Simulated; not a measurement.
# The substitutional impurity Si_F in MgF2 (P4_2/mnm) at charge +1, part 2 of 2

Wanted: the geometry of Si_F at charge +1 in MgF2 (P4_2/mnm), and the states that it brings. We take a cell of 72 host atoms with 1 F taken out and 1 Si put in.

Plane-wave PAW DFT, PBEsol; relaxation and single points of a defect supercell at fixed charge in a uniform background.

So far: Starting point; Relaxation, PBEsol.

## 2. Relaxation, PBEsol (continued)

Level of this step: plane-wave PAW DFT, PBEsol; relaxation of all atoms of a defect supercell at fixed charge in a uniform background; PAW set soft_1.

Step by step:

```
step  energy less that of the first step (eV)  largest force component (eV/Å)
   1                                   0.0000                          8.8709
   2                                  -4.2815                          4.5763
   3                                  -6.3904                          1.0990
   4                                  -7.0837                          0.3080
   5                                  -7.1958                          0.2657
   6                                  -7.3043                          0.4212
   7                                  -7.5221                          0.4861
   8                                  -7.5700                          1.8579
   9                                  -7.6176                          0.8223
  10                                  -7.7541                          0.2642
  11                                  -7.7783                          0.0957
  12                                  -7.7801                          0.0412
  13                                  -7.7803                          0.0062
```

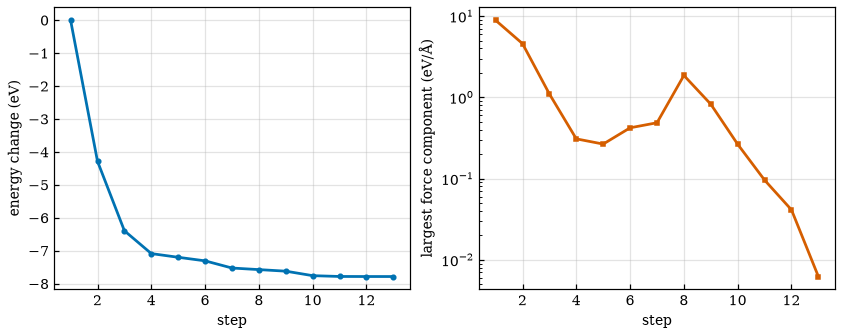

Energy and largest force along the relaxation.

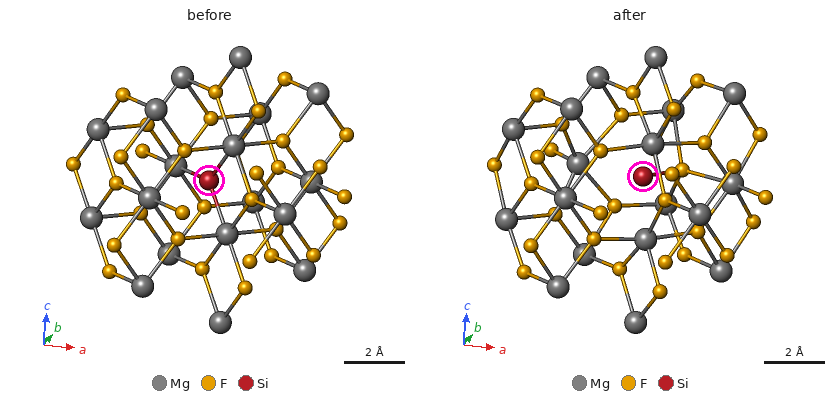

Before and after: the atoms that start within 5 Å of the centre. Si28, which moves most, is ringed if it is among them.

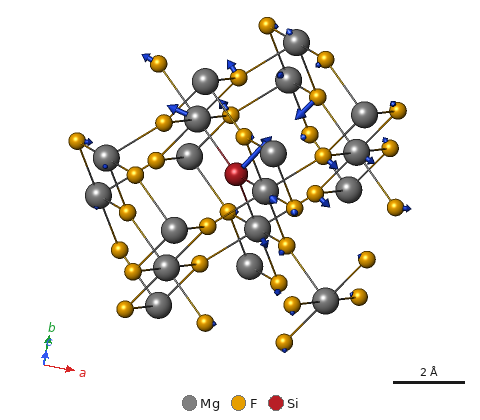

Displacements in the relaxation from the typed sites near the centre, exaggerated, the mean shift taken out; the longest in the cell stands for 0.96 Å.

The atoms that moved most (Å, from the sites as typed, ahead of the random displacement, the mean shift of all atoms taken out):

```
atom      dx      dy      dz  length
Si28   0.474   0.836   0.001   0.961
 F66  -0.298  -0.487  -0.001   0.571
Mg25  -0.472   0.111   0.000   0.485
 F33  -0.215   0.220   0.042   0.310
 F27  -0.214   0.218  -0.041   0.308
 F71   0.243  -0.151   0.013   0.287
 F65   0.242  -0.151  -0.012   0.285
 F30  -0.253   0.089   0.000   0.269
```

The largest force component ends at 0.0062 eV/Å, within the tolerance of 0.02 eV/Å. The energy fell by 7.78 eV, counted from the randomly displaced start.

Neighbours of Si28 at the end:

```
atom  distance (Å)
 F66         1.826
Mg25         2.452
Mg68         2.586
Mg62         2.586
 F27         2.604
 F33         2.604
 F65         2.643
 F71         2.643
```

Among the atoms that came to bonding distance: F66–Si28 1.83 Å (from 3.35).

## 3. Single point

The relaxed structure is kept and the sampling changed to a 2×2×2 shifted mesh. This run also reports how far each state near the gap is spread, and the spin density at the nuclei.

The sampling is now a 2×2×2 shifted mesh.

The input, qp1_M2.point/input.yaml:

```yaml
crystal:
  checkpoint: "../qp1_M2.relax.run"
  host: checkpoint
total_charge: 1
basis:
  ecutwfc: 420
  xc_grid: 2
hamiltonian:
  xc: pbesol
  pseudopotentials: { kind: paw, paw: { folder: soft_1 }, xc_functional: pbe }
kpoints:
  mp_grid: { grid: [2, 2, 2], shift: [0.5, 0.5, 0.5] }
magnetization:
  spin_polarized: true
  initial_magnetization: 2
  spin_locking: { lock_magnetization: hard }
scf:
  occupations: { method: fermi_dirac, width: 0.01 }
  max_iter: 100
output:
  forces: true
  eigenvalues: true
  charged_corrections:
    epsilon: [2.03, 2.03, 2.06]
    static_epsilon: [5.73, 5.73, 4.84]
    defect_position: [0.401731, 0.598269, 0.5]
  eigenstates: { localisation: true }
  populations: true
  efg: {}
checkpoint:
  read: "../qp1_M2.relax.run"
  write: "../qp1_M2.point.run"
  compress: false
  write_wavefunctions: false
  write_every: 100000
```

Launch:

```console
$ dft run input.yaml --threads 4 --pin off --max-ram 15073MiB --backend cpu --events-out ev --progress --plain --runs-dir out
```

Numbers of over 12 decimals in the logs are rounded to 6 here.

Log:

```text
[...]
crystal.checkpoint: the structure is that of <dir>, a `relax` run, at its step 13: its result, under pbesol at a charge of 1 e; 72 atoms read, 0 with a starting moment; crystal.structure_sha256 for this input is
[...]
Crystal: 72 atoms, lattice volume = 791.292 Å³
Basis set: ecut = 420 eV, 15483 PW (Γ), exchange–correlation on 128×128×128 points (8 copies of the dense FFT grid, shifted against one another)
Bands: 359, of which v1, the nominal top of the filled ones, is band 286 counted from 1 (285 counted from 0)
Symmetry: 1 space group operations
[...]
k-points: 4 of 8 (time reversal used)
[...]
Stability of the state it starts from, as read at its close in the collinear treatment: not read negative (Ritz values of 1 − χ₀K, real part plus size of imaginary part, from 0.99 to 1.4, by its mixing steps under no symmetry); [...]
Starting moments: Σ|m| = 2 μB on 72 of 72 sites; this step starts from the density that it was given
[...]
iter 1 solved again at ethr=7.42e-8 eV; its pass at ethr=3.10e-3 eV (dr2=4.24e-4 eV) is discarded
[...]
SCF iter   4: F=-84250.236131 eV  HF=-84250.236131 eV  |F-HF|=1.31e-9  |Δ(HF+E_count)|=   3.37e-8  Δρ=8.84e-7 (↑8.84e-7 ↓7.12e-7)  dr2=1.39e-8  dr2_m=1.00e-9  M=2.000 μB ∫|m|=2.039 μB  ethr=1.75e-11  ⟨swp⟩=8.5  Hψ=11390  notcnv=0
SCF 1 converged in 4 iterations: F = -84250.236131 eV  dr2 = 1.39e-8
[...]
SCF converged after 4 iterations
Magnetization: 2.0000 μB (287.0000 up, 285.0000 down)
Absolute magnetization: 2.0349 μB (∫|ρ↑−ρ↓|, with the PAW one-centre terms)
[...]
Per-site moments (μB) at R_I (Å): [(4.0257703681327066e-5, 0.809932), (2.473281350557949e-5, 0.817688), (0.000317639, 0.819111), [... 69 left out ...]
Free energy (F): -84250.236131 eV
[...]
Internal energy: -84250.236131 eV  (E = F + TS)
E sigma→0 (E₀):  -84250.236131 eV
Fermi energy:    7.419396 (↑ 7.811584, ↓ 5.535930) eV
[...]
--- Forces (eV/Å), atoms counted from 1 ---
  atom   1  Mg     0.00028988     0.00015486    -0.00053150
  atom   2  Mg     0.00001091    -0.00070196     0.00005087
  [... 6 atoms left out ...]
  atom   9  F     -0.00130975     0.00014521     0.00130095
  [... 5 atoms left out ...]
  atom  15  F     -0.00142955    -0.00128303    -0.00123663
  [... 9 atoms left out ...]
  atom  25  Mg     0.00266482    -0.00389743    -0.00013923
  [... 2 atoms left out ...]
  atom  28  Si    -0.00503691     0.00369714    -0.00201482
  atom  29  F      0.00227981     0.00035164     0.00081021
  [... 5 atoms left out ...]
  atom  35  F      0.00131148     0.00109718    -0.00038524
  [... 12 atoms left out ...]
  atom  48  F     -0.00256475     0.00353619    -0.00030652
  [... 13 atoms left out ...]
  atom  62  Mg     0.00293287    -0.00061869    -0.00228213
  [... 3 atoms left out ...]
  atom  66  F      0.00056664    -0.00025545     0.00366678
  [... 1 atom left out ...]
  atom  68  Mg     0.00065287    -0.00120765     0.00217727
  [... 4 atoms left out ...]
  max |Σ_I F_I| component: 4.97e-5 eV/Å
--- PAW observables at the nuclei: V_zz in 10²¹ V/m², potentials from the cell's mean, atoms counted from 1 ---
  [... 16 lines on atoms farther from the defect left out ...]
  atom   9  F  V_zz =    -4.849663   η = 0.3820   by run symmetry: allowed
            electrostatic potential = -735.697833 V   contact ρ = 3114.827367 e/Å³   contact ρ_s (e/Å³): all electrons +0.046787, valence +0.052030
  [... 10 lines on atoms farther from the defect left out ...]
  atom  15  F  V_zz =    -4.850971   η = 0.3827   by run symmetry: allowed
[...]
atom  25  Mg V_zz =    -1.581051   η = 0.8842   by run symmetry: allowed
[...]
atom  28  Si V_zz =   +10.811241   η = 0.0255   by run symmetry: allowed
[...]
atom  29  F  V_zz =    -4.579687   η = 0.1929   by run symmetry: allowed
[...]
atom  35  F  V_zz =    -4.578679   η = 0.1926   by run symmetry: allowed
[...]
atom  48  F  V_zz =    -5.411888   η = 0.0574   by run symmetry: allowed
[...]
atom  62  Mg V_zz =    -0.726453   η = 0.7974   by run symmetry: allowed
[...]
atom  66  F  V_zz =    +8.647535   η = 0.3227   by run symmetry: allowed
[...]
atom  68  Mg V_zz =    -0.728687   η = 0.7941   by run symmetry: allowed
[...]
F Makov-Payne    = n/a  (the rows are of the electrons' constant alone; dft place-levels tells what screens the charge)
[...]
--- Band table (eV; the first three rows and the last of 8) ---
[...]
[... further k-points left out ...]
--- Löwdin populations: 72 sites ---
  site symbol       q [e]    m [muB]
     0     Mg      8.3426     0.0002
     1     Mg      8.3418     0.0001
  [... 6 atoms left out ...]
     8      F      7.7715     0.0020
  [... 5 atoms left out ...]
    14      F      7.7715     0.0020
  [... 9 atoms left out ...]
    24     Mg      8.3774     0.0277
  [... 2 atoms left out ...]
    27     Si      4.1912     1.5725
    28      F      7.7687     0.0080
  [... 5 atoms left out ...]
    34      F      7.7687     0.0080
  [... 12 atoms left out ...]
    47      F      7.7664     0.0158
  [... 13 atoms left out ...]
    61     Mg      8.3771     0.0273
  [... 3 atoms left out ...]
    65      F      7.5419     0.0233
  [... 1 atom left out ...]
    67     Mg      8.3770     0.0272
  [... 4 atoms left out ...]
  spilling = 0.004401 (of n_electrons = 572.000000)
```

Run time: 2.8 min. Hardware: 4 threads of Intel Xeon Platinum 8259CL at 2.50GHz (Skylake/Cascade Lake), shared host; peak memory 5.4 GiB; 10 min of CPU time.

The column dr2 measures how far the density is from self-consistency, as an energy; F and HF (Harris–Foulkes) agree once it is small.

Under PBEsol at a 2×2×2 shifted mesh the largest force component on this structure is 0.01 eV/Å.

From eigenstates.tsv, first k-point; energies on the run's zero. The participation number counts the atoms that a state is spread over, of 72; bands count from 0.

```
spin  band  energy (eV)  occupation  participation  largest share on  share
down   279        2.072        1.00           21.1                F3   0.11
down   280        2.082        1.00           19.2               F36   0.16
down   281        2.113        1.00           18.1               F39   0.13
down   282        2.197        1.00           21.0               F39   0.08
down   283        2.312        1.00           27.6               F23   0.07
down   284        3.113        1.00            4.4              Si28   0.45
down   285        7.962        0.00            4.0              Si28   0.47
down   286        8.338        0.00            3.5              Si28   0.51
down   287        9.248        0.00            7.9              Si28   0.32
down   288       10.221        0.00           45.1              Si28   0.10
down   289       11.198        0.00           58.4               F47   0.03
  up   281        2.106        1.00           16.7               F39   0.16
  up   282        2.190        1.00           20.6               F39   0.09
  up   283        2.289        1.00           29.8               F24   0.07
  up   284        2.438        1.00           10.6              Si28   0.24
  up   285        6.573        1.00            3.8              Si28   0.49
  up   286        6.881        1.00            3.2              Si28   0.55
  up   287        8.736        0.00            5.4              Si28   0.40
  up   288       10.108        0.00           63.6              Si28   0.05
  up   289       11.142        0.00           57.0               F47   0.04
  up   290       11.251        0.00           55.4               F63   0.04
  up   291       11.321        0.00           53.9               F72   0.04
```

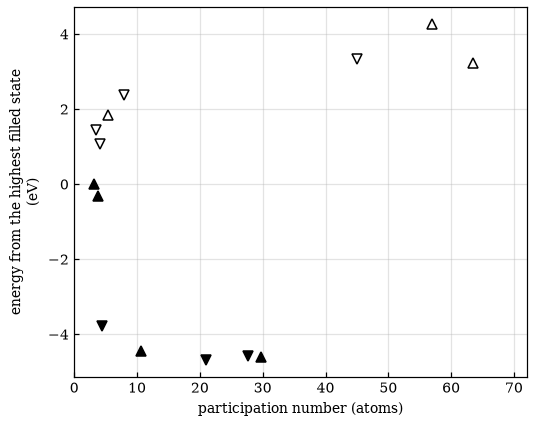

States next to the filling edge at the first k-point: energy against spread. Filled marks are occupied, open marks empty; triangles up and down are the spins.

Under PBEsol at the first k-point of a 2×2×2 shifted mesh, the highest filled state is spin up, spread over 3 of 72 atoms, and the lowest empty one, 1.08 eV above it, is spin down, spread over 4 of 72 atoms.

Löwdin populations of the atoms near the centre, and their excess over far atoms of the same element, which can also hold differences between inequivalent host sites (the log counts sites from 0):

```
atom  distance from the centre (Å)  electrons  excess
Si28                          0.96      4.191       -
Mg62                          2.23      8.377   0.035
Mg68                          2.24      8.377   0.035
Mg25                          2.41      8.377   0.035
 F48                          2.63      7.766  -0.008
 F66                          2.79      7.542  -0.232
  F9                          2.80      7.772  -0.003
 F15                          2.80      7.771  -0.003
```

The largest moments in the atoms' spheres: Si28 0.26, F33 0.05, F27 0.05, F71 0.04, F65 0.04, F66 0.02 μB.

Isotropic hyperfine couplings from the contact spin densities (Fermi contact term with core polarisation, no dipolar part), the largest:

```
atom  isotope  distance from the centre (Å)  contact spin density (e/Å³)  A (MHz)
 F33      19F                          3.07                        0.735    229.0
 F27      19F                          3.07                        0.733    228.6
 F71      19F                          3.02                        0.681    212.4
 F65      19F                          3.01                        0.680    212.1
 F48      19F                          2.63                        0.354    110.3
 F34      19F                          3.06                        0.324    101.1
 F22      19F                          3.06                        0.323    100.8
 F35      19F                          2.85                        0.171     53.2
 F29      19F                          2.85                        0.170     53.1
Mg25     25Mg                          2.41                         1.31    -26.5
```

From the caveats of place-levels on the PBEsol run of this state at a 2×2×2 shifted mesh, each cut to its opening words:

- charge +1 (2 μB): its displacements don't fall off away from the defect: farther atoms stand 0.064 Å off the host's places
- charge +1 (2 μB): flagged: stability check not made

## 4. Summary of results

```
charge                                                                 : +1
total moment                                                           : 2.00 μB, locked in the input
energy over the lowest state of this charge, uncorrected               : 1.10 eV
energy gained in the first finished relaxation of this state as set up : 7.78 eV, from the randomly displaced start
largest displacement from the ideal sites                              : 0.96 Å
neighbours of Si28                                                     : F 1.83, Mg 2.45, Mg 2.59, Mg 2.59, F 2.60, F 2.60, F 2.64, F 2.64 Å
correction by place-levels, image charge and alignment (PBEsol)        : 0.52 eV
move of Si28 off its site                                              : 0.96 Å
highest filled state at the first k-point                              : spin up, spread over 3 of 72 atoms
lowest empty state at the first k-point                                : 1.08 eV above it, spin down, spread over 4 of 72 atoms
largest contact hyperfine coupling                                     : 229 MHz (19F, F33)
```

In words: At charge +1 the cell relaxes by 7.78 eV from its start (a figure that depends in part on that start) in its first finished relaxation; after the last one (PBEsol) atoms stand up to 0.96 Å from the ideal sites; at the first k-point the highest filled state is spread over 3 of 72 atoms and the lowest empty one lies 1.08 eV above it. place-levels (PBEsol) holds charge +1 at 0 μB (lowest) and 2 μB (1.15 eV over the lowest), and puts (+1/0) at 5.60 eV above the valence top, with a gap of 6.89 eV. Another run of this charge, with another spin or start, lies 1.10 eV lower under PBEsol at a 2×2×2 shifted mesh, so this is not the ground state. The energy fell by 7.780 eV from the randomly displaced start; against the sites as typed, Si28 ends farthest off, by 0.96 Å, once the mean shift is taken out. Si28 ends 0.96 Å from where it was put, so the defect's name tells the start alone. Limits: PBEsol makes the gap too small and tends to spread out bound carriers.

[Logs are printed without paths, hosts, clocks, repeated set-up lines and the standing remarks that a program may print on its own settings, such as how far it seeks lower states.]

[Hosts, paths, dates, database ids (printed as entryN), source tags and the programs' standing remarks are cut or masked in the printed files.]

[A defect's name tells the site on which it was built; relaxed atoms can leave that site.]

[For some hosts the program warned that the k-mesh of the response run may be too coarse for force constants and the static dielectric constant; such warnings are not shown here.]
